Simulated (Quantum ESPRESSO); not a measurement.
# Atomic motion in the optical modes of Ca₂Si

Ca₂Si (space group Fm3̄m, No. 225), a = 6.999 Å. The arrows show how the atoms move in two of the vibrations at the zone centre; half a period later all arrows turn round. Modes computed with LDA in Quantum ESPRESSO (a plane-wave cutoff of 1075 eV and 8 × 8 × 8 k-points), at the computed lattice constants.

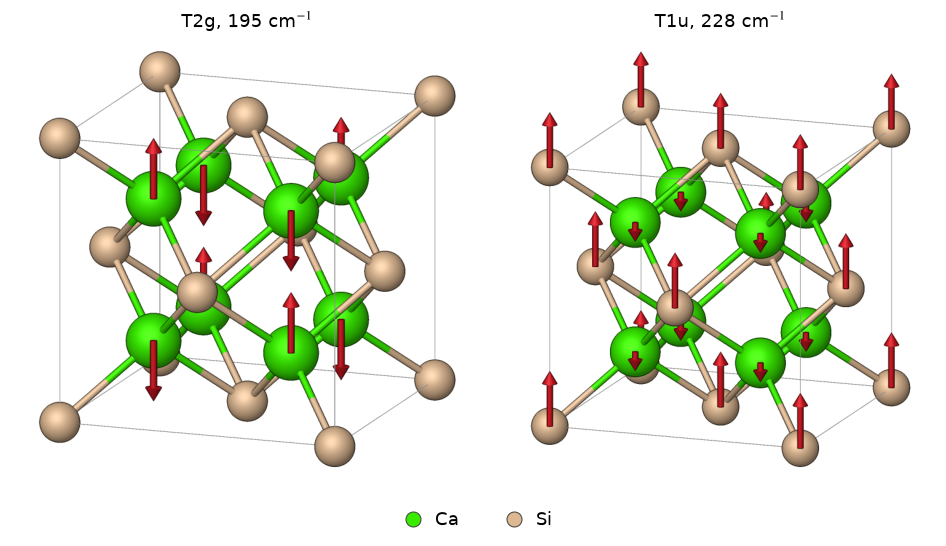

- The T2g mode at 195 cm⁻¹ is threefold, so the motion can also point elsewhere; in it the Si atom stays at rest and the Ca atoms move. It absorbs no infrared light.
- The T1u mode at 228 cm⁻¹ is threefold, so the motion can also point elsewhere; in it Si has 74 % of the kinetic energy.
- The electric field that a polar vibration sets up near the zone centre splits off a longitudinal mode at a higher frequency, which isn't drawn here.

Whether Ca₂Si takes this structure at room conditions isn't tested here.

Measured cost of this study's runs, whether or not they are used above (LDA, Ca2Si, 3 atoms, k-mesh 8×8×8, cutoff 79 Ry), on shared hosts:

| program | run | hardware | wall time |
| --- | --- | --- | --- |
| Quantum ESPRESSO's pw.x | SCF | 4 MPI ranks of Intel Xeon Platinum 8488C (Sapphire Rapids) | 19 s |
| Quantum ESPRESSO's ph.x | phonons by linear response | 4 MPI ranks of Intel Xeon Platinum 8488C (Sapphire Rapids) | 6.3 min |
| Quantum ESPRESSO's dynmat.x | zone-centre modes, IR and Raman | 1 thread of Intel Xeon Platinum 8488C (Sapphire Rapids) | 0.67 s |

Each time is that of one step. Some steps read the files of earlier runs, which need not all be listed here.

[This study's Quantum ESPRESSO runs used version 7.5.]
